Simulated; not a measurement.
# States at the (001) surface of MoSi₂

A free-standing slab of MoSi₂ with (001) faces, 12 atoms in the cell. Computed with PBE (a plane-wave cutoff of 420 eV and 12 × 12 × 1 k-points). Curves are smoothed (Gaussian, σ = 0.15 eV).

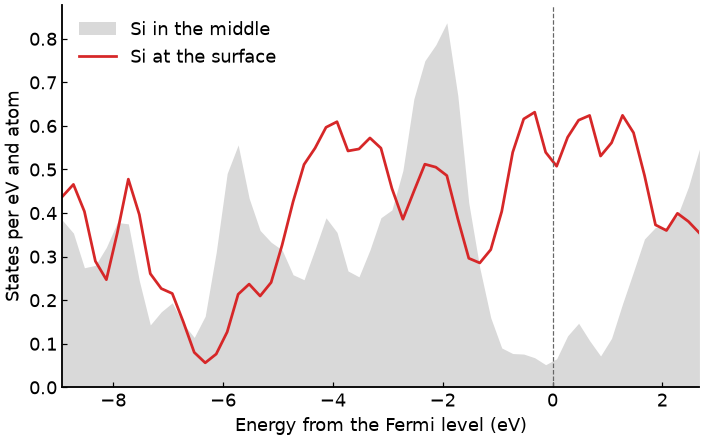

At the Fermi level a surface Si atom has 0.52 states per eV, a Si atom in the middle 0.060. Both layers compared hold Si alone. Within 1 eV below zero the surface layer's states are mostly Si 3p (78 %) with Si 3s (22 %), those in the middle mainly Si 3p (81 %) with Si 3s (19 %).

So thin a slab has no true bulk in its middle.

Cost of the run (SCF, states at listed k-points and DOS, PBE, Si2Mo, 12 atoms, k-mesh 12×12×1, cutoff 420 eV): 48 s of wall time on 4 threads of Intel Xeon at 2.50GHz (Skylake/Cascade Lake), shared host.
